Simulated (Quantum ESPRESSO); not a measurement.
# P K ELNES/XANES of ErP (Fm-3m) from DFT, part 2 of 4

What does one-electron theory with a core hole give for the P K edge of ErP (Fm-3m)?

Quantum ESPRESSO 7.5; X-ray absorption near-edge structure, plane-wave PAW PBEsol, one-electron final states by a Lanczos continued fraction.

So far. Step 2 (Ground state of the crystal): The mesh shows no gap, so the system is treated as a metal and the core electron is put at the Fermi level (neutral cell). Step 3 (Spectrum without a core hole, P atom 2): Main maxima below 24 eV (height): 5.6 eV (1.16), 9.9 eV (2.50), 14.3 eV (1.28), 16.7 eV (0.84), 18.3 eV (1.06) and 23.5 eV (0.86). A K edge sees empty p states on the absorber.

### Step 6. The atom with a core hole

Level of this step: all-electron atom with a core hole and its PAW potential, PBEsol, scalar-relativistic (Quantum ESPRESSO).

The frozen core must hold the hole, so the absorber gets a data set of its own.

P.pbesol-nl-kjpaw-1sch.ld1.in reads:

```
&input
   title='P', zed=15., rel=1, iswitch=3, dft='PBESOL',
   config='1s1 2s2 2p6 3s2 3p4 3d-1'
/
&inputp
   file_pseudopw='P.pbesol-nl-kjpaw-1sch.UPF', author='',
   lpaw=.true.,
   pseudotype=3,
   lloc=2,
   which_augfun='PSQ',
   rmatch_augfun_nc=.true.,
   nlcc=.true.,
   new_core_ps=.true.,
   rcore=1.5,
   tm=.true.,
   zval=6,
   lgipaw_reconstruction=.true., use_paw_as_gipaw=.true.
/
5
3S  1  0  2.00  0.00  1.50  1.80  0.0
3S  1  0  0.00  6.00  1.50  1.80  0.0
3P  2  1  4.00  0.00  1.50  1.80  0.0
3P  2  1  0.00  3.00  1.50  1.80  0.0
3D  3  2  0.00  1.50  1.70  1.70  0.0
```

Launch:

```sh
ld1.x < P.pbesol-nl-kjpaw-1sch.ld1.in > P.pbesol-nl-kjpaw-1sch.ld1.out
```

Log:

```text
     [... banner and references ...]
PAW data will be used for GIPAW calculation
     --------------------------- All-electron run ----------------------------

     P
     scalar relativistic calculation

     atomic number is 15.00
     dft =PBESOL   lsd =0 sic =0 latt =0  beta=0.20 tr2=1.0E-14
     Exchange-correlation= PBESOL
                           (   1   4  10   8   0   0   0)
     mesh =1147 r(mesh) = 101.18493 a.u. xmin = -7.00 dx = 0.01250
     1 Ry =  13.60569312 eV, c = 137.03599908

     n l     nl                  e(Ry)          e(Ha)          e(eV)
     1 0     1S 1( 1.00)      -164.1068       -82.0534     -2232.7866
     2 0     2S 1( 2.00)       -14.8597        -7.4298      -202.1763
     2 1     2P 1( 6.00)       -11.5327        -5.7663      -156.9103
[...]
final scf error:  6.3E-15 reached in  33 iterations

     Etot =    -524.574646 Ry,    -262.287323 Ha,   -7137.201649 eV

     Ekin =     525.543889 Ry,     262.771945 Ha,    7150.388877 eV
     Encl =   -1281.256246 Ry,    -640.628123 Ha,  -17432.379293 eV
     Eh   =     268.473324 Ry,     134.236662 Ha,    3652.765662 eV
     Exc  =     -37.335613 Ry,     -18.667807 Ha,    -507.976895 eV

     normalization and overlap integrals

     s(1S/1S) =  1.000000  <r> =   0.1017  <r2> =    0.0139  r(max) =   0.0667
     s(1S/2S) = -0.000988
     s(1S/3S) = -0.000303
     s(2S/2S) =  1.000000  <r> =   0.4930  <r2> =    0.2891  r(max) =   0.4033
     s(2S/3S) = -0.000161
     s(2P/2P) =  1.000000  <r> =   0.4445  <r2> =    0.2467  r(max) =   0.3261
     s(2P/3P) = -0.000117
     s(3S/3S) =  1.000000  <r> =   1.7339  <r2> =    3.5003  r(max) =   1.4433
     s(3P/3P) =  1.000000  <r> =   2.0623  <r2> =    5.1203  r(max) =   1.5951

[...]
final scf error:  6.3E-15 reached in  33 iterations

     Etot =    -524.574646 Ry,    -262.287323 Ha,   -7137.201649 eV

     Ekin =     525.543889 Ry,     262.771945 Ha,    7150.388877 eV
     Encl =   -1281.256246 Ry,    -640.628123 Ha,  -17432.379293 eV
     Eh   =     268.473324 Ry,     134.236662 Ha,    3652.765662 eV
     Exc  =     -37.335613 Ry,     -18.667807 Ha,    -507.976895 eV

     normalization and overlap integrals

     s(1S/1S) =  1.000000  <r> =   0.1017  <r2> =    0.0139  r(max) =   0.0667
     s(1S/2S) = -0.000988
     s(1S/3S) = -0.000303
     s(2S/2S) =  1.000000  <r> =   0.4930  <r2> =    0.2891  r(max) =   0.4033
     s(2S/3S) = -0.000161
     s(2P/2P) =  1.000000  <r> =   0.4445  <r2> =    0.2467  r(max) =   0.3261
     s(2P/3P) = -0.000117
     s(3S/3S) =  1.000000  <r> =   1.7339  <r2> =    3.5003  r(max) =   1.4433
     s(3P/3P) =  1.000000  <r> =   2.0623  <r2> =    5.1203  r(max) =   1.5951

     ------------------------ End of All-electron run ------------------------

     ---------------------- Testing the pseudopotential ----------------------

     P
     scalar relativistic calculation

     atomic number is 15.00   valence charge is  6.00
     dft = SLA  PW   PSX  PSC   lsd =0 sic =0 latt =0  beta=0.20 tr2=1.0E-14
     mesh =1147 r(mesh) = 101.18493 xmin = -7.00 dx = 0.01250

     n l     nl             e AE (Ry)        e PS (Ry)    De AE-PS (Ry)
     1 0     3S   1( 2.00)       -1.20669       -1.20669        0.00000
     2 1     3P   1( 4.00)       -0.52107       -0.52108        0.00000

     eps = 7.2E-15  iter =  4

     Etot =    -524.574646 Ry,    -262.287323 Ha,   -7137.201649 eV
     Etotps =   -52.307589 Ry,     -26.153795 Ha,    -711.681009 eV

     Ekin =      25.887008 Ry,      12.943504 Ha,     352.210688 eV
     Encl =     -57.630675 Ry,     -28.815338 Ha,    -784.105280 eV
     Ehrt =      16.771688 Ry,       8.385844 Ha,     228.190442 eV
     Ecxc =     -37.335611 Ry,     -18.667805 Ha,    -507.976859 eV
     (Ecc =      -0.395143 Ry,      -0.197572 Ha,      -5.376198 eV)

     ---------------------- End of pseudopotential test ----------------------
```

Elapsed: 0.74 s, on 1 MPI rank of Arm Neoverse V1, shared host; peak memory 0.12 GiB.

Removing the core electron and adding it to the valence shell costs the free atom 2150.4 eV.

### Step 7. Supercell with XCH, P atom 2

The holes are 5.6 Å apart. The excited electron is kept in the cell, where it fills the lowest empty states and screens the hole.

scf.in reads:

```
&control
   calculation='scf', prefix='x', pseudo_dir='../pp', outdir='tmp', tprnfor=.true.
/
&system
   ibrav=0, nat=8, ntyp=3, nbnd=40
   ecutwfc=40, ecutrho=300
   occupations='smearing', smearing='mv', degauss=0.015
/
&electrons
   conv_thr=8.0e-08, electron_maxstep=120
   mixing_beta=0.5
/
ATOMIC_SPECIES
Er 1.0 Er.pbesol-spdn-kjpaw.UPF
P0 1.0 P.pbesol-nl-kjpaw-1sch.UPF
P 1.0 P.pbesol-nl-kjpaw.UPF
CELL_PARAMETERS angstrom
  0.00000000 0.00000000 5.60205984
  5.60205984 0.00000000 0.00000000
  0.00000000 5.60205984 0.00000000
ATOMIC_POSITIONS crystal
Er   0.00000000 0.00000000 0.00000000
Er   0.00000000 0.50000000 0.50000000
Er   0.50000000 0.50000000 0.00000000
Er   0.50000000 0.00000000 0.50000000
P0   0.50000000 0.50000000 0.50000000
P    0.50000000 0.00000000 0.00000000
P    0.00000000 0.00000000 0.50000000
P    0.00000000 0.50000000 0.00000000
K_POINTS automatic
5 5 5 0 0 0
```

Launch:

```sh
OMP_NUM_THREADS=1 mpirun --oversubscribe --bind-to none -np 4 pw.x -nk 4 -in scf.in > scf.out
```

Log:

```text
     [... banner and references ...]
[banner, memory and clock lines left out]
using ibrav=0 with symmetry is DISCOURAGED, use correct ibrav instead

     G-vector sticks info

     bravais-lattice index     =            0
     lattice parameter (alat)  =      10.5864  a.u.
     unit-cell volume          =    1186.4237 (a.u.)^3
     number of atoms/cell      =            8
     number of atomic types    =            3
     number of electrons       =        65.00
     number of Kohn-Sham states=           40
     kinetic-energy cutoff     =      40.0000  Ry
     charge density cutoff     =     300.0000  Ry
     scf convergence threshold =      8.0E-08
     mixing beta               =       0.5000
     number of iterations used =            8  plain     mixing
     Exchange-correlation= SLA  PW   PSX  PSC
                           (   1   4  10   8   0   0   0)

     celldm(1)=  10.586359  celldm(2)=   0.000000  celldm(3)=   0.000000
     celldm(4)=   0.000000  celldm(5)=   0.000000  celldm(6)=   0.000000

     crystal axes: (cart. coord. in units of alat)
               a(1) = (   0.000000   0.000000   1.000000 )
               a(2) = (   1.000000   0.000000   0.000000 )
               a(3) = (   0.000000   1.000000   0.000000 )

     reciprocal axes: (cart. coord. in units 2 pi/alat)
               b(1) = (  0.000000  0.000000  1.000000 )
               b(2) = (  1.000000  0.000000  0.000000 )
               b(3) = (  0.000000  1.000000  0.000000 )

     PseudoPot. #1 for Er:     Pseudo is Projector augmented-wave + core cor, Zval = 11.0

     ../pp/P.pbesol-nl-kjpaw-1sch.UPF
     Pseudo is Projector augmented-wave + core cor, Zval =  6.0
[...]
estimated scf accuracy    <       0.00000013 Ry

     iteration #  9     ecut=    40.00 Ry     beta= 0.50
     Davidson diagonalization with overlap
     ethr =  1.96E-10,  avg # of iterations =  4.2

     End of self-consistent calculation

          k = 0.0000 0.0000 0.0000 (  5041 PWs)   bands (ev):

   -40.5037 -40.4950 -40.4950 -40.0067 -14.4933 -14.4933 -14.4933 -14.3089
   -14.3089 -14.3089 -14.3067 -14.3067 -14.3067 -13.8810 -13.8810 -13.8810
    -2.8355  -0.3194   0.5760   0.5760   6.2319   6.2319   6.2319   8.1865
     8.1865   8.1865   9.2777   9.2777   9.2777   9.2837   9.2837   9.2837
    10.1668  10.1668  10.1668  11.4016  11.4016  11.4016  12.1970  12.1970

     [... bands of 9 further k-points ...]

     the Fermi energy is    10.6183 ev

!    total energy              =   -2657.54122735 Ry
     total all-electron energy =   -107232.611791 Ry
     estimated scf accuracy    <       0.00000004 Ry
     smearing contrib. (-TS)   =      -0.00143721 Ry
     internal energy E=F+TS    =   -2657.53979014 Ry

     The total energy is F=E-TS. E is the sum of the following terms:
     one-electron contribution =     -47.28216911 Ry
     hartree contribution      =      53.66056517 Ry
     xc contribution           =    -246.77963745 Ry
     ewald contribution        =    -305.08147454 Ry
     one-center paw contrib.   =   -2112.05707421 Ry

     convergence has been achieved in   9 iterations

     Forces acting on atoms (cartesian axes, Ry/au):

     atom    1 type  1   force =     0.00000000    0.00000000    0.00000000
     atom    2 type  1   force =     0.00000000    0.00000000    0.00000000
     atom    3 type  1   force =     0.00000000    0.00000000    0.00000000
[...]
atom    7 type  3   force =     0.00000000    0.00000000    0.00000000
     atom    8 type  3   force =     0.00000000    0.00000000    0.00000000

     Total force =     0.000000     Total SCF correction =     0.000000

     XML data file, charge density, pseudopotentials, collected wavefunctions
```

The job ended after 21 s (4 MPI ranks; peak memory 0.21 GiB; 85 s of CPU time).

Energy with the hole: -1458974.009 eV, cores included.

### Step 8. Spectrum with XCH, P atom 2

The Lanczos recursion gives the spectrum without computing empty bands; each polarisation needs a run of its own on the full k mesh. xe0 is set between filled and empty states, and states below it are cut, here at the Fermi level, which holds the excited electron. The file of filecore holds the core orbital, taken from the hole-free data set.

xspectra.in reads:

```
&input_xspectra
   calculation='xanes_dipole', edge='K'
   prefix='x', outdir='tmp', xiabs=2, xe0=10.6183
   xonly_plot=.false., x_save_file='xanes.sav'
   xniter=3000, xcheck_conv=20, xerror=0.005
   xcoordcrys=.false., xepsilon(1)=1, xepsilon(2)=0, xepsilon(3)=0
/
&plot
   xnepoint=413, xemin=-10, xemax=45, terminator=.true., cut_occ_states=.true.
   xgamma=0.4
/
&pseudos
   filecore='../P.wfc'
/
&cut_occ
   cut_desmooth=0.1, cut_stepl=0.05, cut_stepu=0.05, cut_ierror=1e-5
/
5 5 5 0 0 0
```

Launch:

```sh
OMP_NUM_THREADS=1 mpirun --oversubscribe --bind-to none -np 4 xspectra.x -nk 4 -in xspectra.in > xspectra.out
```

Log:

```text
     [... banner and references ...]
Reading input_file

     calculation: xanes_dipole

     xepsilon  [cartesian coordinates]:   1.000000   0.000000   0.000000

     xonly_plot: FALSE
        => complete calculation: Lanczos + spectrum plot

     filecore (core-wavefunction file): ../P.wfc

     main plot parameters:
        cut_occ_states: TRUE
        gamma_mode:  constant
        -> using xgamma [eV]:  0.40
        xemin [eV]: -10.00
        xemax [eV]:  45.00
        xnepoint:  413
        xe0 [eV]:  10.618300 (energy zero read in input file)

     WARNING: variable ef_r is obsolete

                      Reading SCF save directory: x.save

     tmp/x.save/

     Exchange-correlation= PBESOL
                           (   1   4  10   8   0   0   0)

     G-vector sticks info

                           Getting the Fermi energy

     From SCF save directory:
        ehomo [eV]:   10.8856 (highest occupied level)
        elumo [eV]:   11.0257 (lowest occupied level)
        ef    [eV]:   10.8856

     -> ef (in eV) will be written in x_save_file

                           Energy zero of the spectrum

     -> ef will NOT be used as energy zero of the spectrum
       (because xe0 read in input file)

     G-vector sticks info

     bravais-lattice index     =            0
     lattice parameter (alat)  =      10.5864  a.u.
     unit-cell volume          =    1186.4237 (a.u.)^3
     number of atoms/cell      =            8
     number of atomic types    =            3
     number of electrons       =        65.00
     number of Kohn-Sham states=           40
     kinetic-energy cutoff     =      40.0000  Ry
     charge density cutoff     =     300.0000  Ry
     Exchange-correlation= PBESOL
                           (   1   4  10   8   0   0   0)

     celldm(1)=  10.586359  celldm(2)=   0.000000  celldm(3)=   0.000000
     celldm(4)=   0.000000  celldm(5)=   0.000000  celldm(6)=   0.000000

     crystal axes: (cart. coord. in units of alat)
               a(1) = (   0.000000   0.000000   1.000000 )
               a(2) = (   1.000000   0.000000   0.000000 )
               a(3) = (   0.000000   1.000000   0.000000 )

     reciprocal axes: (cart. coord. in units 2 pi/alat)
               b(1) = (  0.000000  0.000000  1.000000 )
               b(2) = (  1.000000  0.000000  0.000000 )
               b(3) = (  0.000000  1.000000  0.000000 )

     PseudoPot. #1 for Er:     Pseudo is Projector augmented-wave + core cor, Zval = 11.0

     ../pp/P.pbesol-nl-kjpaw-1sch.UPF
     Pseudo is Projector augmented-wave + core cor, Zval =  6.0
     Shape of augmentation charge: PSQ
     Using radial grid of 1147 points,  4 beta functions with:
                l(1) =   0
                l(2) =   0
                l(3) =   1
                l(4) =   1
     Q(r) pseudized with 0 coefficients

     ../pp/P.pbesol-nl-kjpaw.UPF
     Pseudo is Projector augmented-wave + core cor, Zval =  5.0
     Shape of augmentation charge: PSQ
     Using radial grid of 1147 points,  4 beta functions with:
                l(1) =   0
                l(2) =   0
                l(3) =   1
                l(4) =   1
     Q(r) pseudized with 0 coefficients

     atomic species   valence    mass     pseudopotential
     Er               11.00     1.00000     Er( 1.00)
     P0                6.00     1.00000     P ( 1.00)
     P                 5.00     1.00000     P ( 1.00)

     48 Sym. Ops., with inversion, found

   Cartesian axes

     site n.     atom                  positions (alat units)
         1        Er     tau(   1) = (   0.0000000   0.0000000   0.0000000  )
         2        Er     tau(   2) = (   0.5000000   0.5000000   0.0000000  )
         3        Er     tau(   3) = (   0.5000000   0.0000000   0.5000000  )
         4        Er     tau(   4) = (   0.0000000   0.5000000   0.5000000  )
         5        P0     tau(   5) = (   0.5000000   0.5000000   0.5000000  )
         6        P      tau(   6) = (   0.0000000   0.0000000   0.5000000  )
         7        P      tau(   7) = (   0.0000000   0.5000000   0.0000000  )
         8        P      tau(   8) = (   0.5000000   0.0000000   0.0000000  )

     number of k points=   125  Marzari-Vanderbilt smearing, width (Ry)=  0.0150

     Number of k-points >= 100: set verbosity='high' to print them.

     Dense  grid:   104199 G-vectors     FFT dimensions: (  60,  60,  60)

     Smooth grid:    40651 G-vectors     FFT dimensions: (  45,  45,  45)

     The potential is recalculated from file :
     tmp/x.save/charge-density

     Starting wfcs are   68 atomic wfcs
     Checking if some PAW data can be deallocated...

               Reading core wavefunction file for the absorbing atom

     ../P.wfc successfully read

                              Attributing the PAW radii
                     for the absorbing atom [units: Bohr radius]

        PAW proj 1: r_paw(l= 0)= 2.70  (1.5*r_cut)
        PAW proj 2: r_paw(l= 0)= 2.70  (1.5*r_cut)
        PAW proj 3: r_paw(l= 1)= 2.70  (1.5*r_cut)
        PAW proj 4: r_paw(l= 1)= 2.70  (1.5*r_cut)

        NB: The calculation will not necessary use all these r_paw values.
            - For a edge in the electric-dipole approximation,
              only the r_paw(l=1) values are used.
            - For a K edge in the electric-quadrupole approximation,
              only the r_paw(l=2) values are used.

            - For a L2 or L3 edge in the electric-quadrupole approximation,

              all projectors (s, p and d) are used.

                          Starting XANES calculation
                     in the electric dipole approximation

     Method of calculation based on the Lanczos recursion algorithm
        - STEP 1: Construction of a kpoint-dependent Lanczos basis,
          in which the Hamiltonian is tridiagonal (each 'iter'
          corresponds to the calculation of one more Lanczos vector)
        - STEP 2: Calculation of the cross-section as a continued fraction
          averaged over the k-points.

     ... Begin STEP 1 ...

        Radial transition matrix element(s) used in the calculation of the
        initial vector of the Lanczos basis (|tilde{phi}_abs> normalized)
        | For PAW proj. (l=1) #1: radial matrix element =   0.021024087
        | For PAW proj. (l=1) #2: radial matrix element =   0.030591072

NB: the    32 k-point are not all listed below because npool=  4
        |-------------------------------------------------------------
        ! k-point #     1:  ( 0.0000,  0.0000,  0.0000),  0.0160,   1
        |-------------------------------------------------------------
 okvan= T
        |   Norm of the initial Lanczos vector: 0.20491456E-01
        |   Estimated error at iter     20:   1.00609861
        |   Estimated error at iter     40:   0.60474303
        |   Estimated error at iter     60:   0.45376431
        |   Estimated error at iter     80:   0.04820898
        |   Estimated error at iter    100:   0.04415840
[...]
!   => CONVERGED at iter    140 with error=  0.00005118
        |-------------------------------------------------------------
        ! k-point #     2:  ( 0.0000,  0.2000,  0.0000),  0.0160,   1
        |-------------------------------------------------------------
 okvan= T
        |   Norm of the initial Lanczos vector: 0.20491718E-01
[...]
!   => CONVERGED at iter    260 with error=  0.00147501
        |-------------------------------------------------------------
     [... 29 further k-points ...]
        ! k-point #    32:  ( 0.2000,  0.2000,  0.2000),  0.0160,   1
        |-------------------------------------------------------------
 okvan= T
        |   Norm of the initial Lanczos vector: 0.20492070E-01
[...]
|   Estimated error at iter    380:   0.00612505
        |   Estimated error at iter    400:   0.00683404
        |   Estimated error at iter    420:   0.01068796
        !   => CONVERGED at iter    440 with error=  0.00351434

     Results of STEP 1 successfully written in x_save_file
     x_save_file name:
     ->  xanes.sav
     x_save_file version:  2

     ... End STEP 1 ...

     ... Begin STEP 2 ...

     The spectrum is calculated using the following parameters:
        xe0 [eV]:   10.6183
        the occupied states are elimintate from the spectrum
        xemin [eV]: -10.00
        xemax [eV]:  45.00
        xnepoint:  413
        constant broadening parameter [eV]:    0.400
        Core level energy [eV]:  -2146.
         (from electron binding energy of neutral atoms in X-ray data booklet)

     Cross-section successfully written in xanes.dat

     ... End STEP 2 ...

                                END JOB XSpectra
```

Wall time 57 s (4 MPI ranks); peak memory 0.17 GiB.

The P K spectrum, P atom 2, excited-electron core hole (neutral cell) (energy from the energy zero of the input (xe0, at the border of filled and empty states); intensity scaled to a mean of 1 over the first 20 eV; the points at xe0, where the cut of filled states can leave a spike, are interpolated):

| E (eV) | intensity |
| --- | --- |
| -2.0 | 0.05 |
| -0.5 | 0.14 |
| 1.0 | 0.47 |
| 2.5 | 0.67 |
| 4.0 | 1.51 |
| 5.5 | 1.36 |
| 7.0 | 1.56 |
| 8.5 | 1.71 |
| 10.0 | 1.22 |
| 11.5 | 0.63 |
| 13.0 | 0.99 |
| 14.5 | 0.82 |
| 16.0 | 0.60 |
| 17.5 | 0.96 |
| 19.0 | 0.63 |
| 20.5 | 0.69 |
| 22.0 | 0.91 |
| 23.5 | 0.88 |
| 25.0 | 0.94 |
| 26.5 | 1.49 |
| 28.0 | 1.57 |
| 29.5 | 0.78 |
| 31.0 | 0.76 |

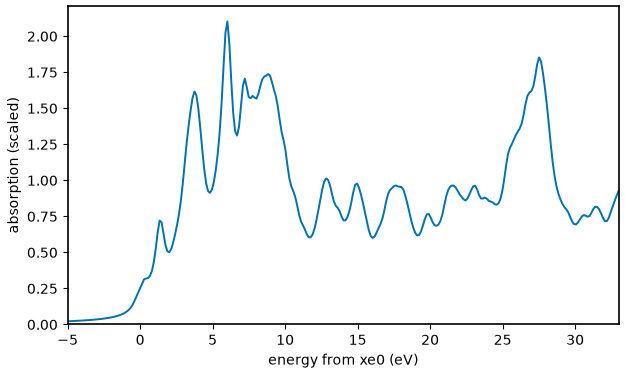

The P K edge, P atom 2, excited-electron core hole (neutral cell): main maxima at 6.0, 7.2 and 8.8 eV.

Main maxima below 24 eV (height): 1.3 eV (0.72), 3.8 eV (1.62), 6.0 eV (2.10), 7.2 eV (1.71), 8.8 eV (1.74), 12.8 eV (1.01) and 15.0 eV (0.98). 

The total-energy difference is 2150.48 eV. One term is added: -15.96 eV, since the hole is spin-paired here and a spin-polarised one costs that much less in the free atom (computed apart). The photon energy is then 2134.52 eV. The functional leaves an error in such absolute values: in the free atom PBEsol prices this hole 4.1 eV below PBE (computed apart), and PBE is itself good to a few eV.

(Part 2 of 4 ends here.)

[Banner, clock and machine lines of the logs are left out without a mark of their own.]

[Logs are printed without paths, hosts, clocks, repeated set-up lines and the standing remarks that a program may print on its own settings, such as how far it seeks lower states.]

[Hosts, paths, dates, database ids (printed as entryN), source tags and the programs' standing remarks are cut or masked in the printed files.]

[Lists of maxima count a maximum above −3 eV only where it reaches 4 % of the highest in the window and stands out from its surroundings by 2 % of it (1.5 % where it reaches 55 %); shoulders and weaker maxima are passed over, and of the rest the first, up to two pre-edge ones and the few strongest are named.]
